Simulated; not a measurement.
# The crystal structure of Zr₂Ga

Zr₂Ga (space group I4/mcm, No. 140); a = 6.682 Å and c = 5.418 Å. The picture shows the structure after relaxing cell and atoms with r²SCAN with rVV10 dispersion.

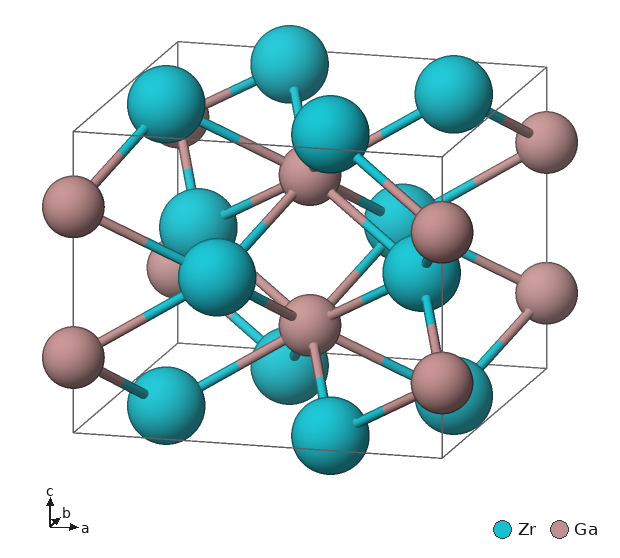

The frame is the conventional cell.

Each Zr has one Zr neighbour, 2.90 Å away. Each Ga has eight Zr neighbours, 2.87 Å away, at the corners of a square antiprism.

The conventional cell holds 4 formula units in 241.9 Å³, which makes a density of 6.92 g/cm³.

The run (cell relaxation, r2SCAN+rVV10, Zr2Ga, 6 atoms, k-mesh 8×8×8, cutoff 500 eV) took 69 s on 8 threads of Arm Neoverse N1, shared host.
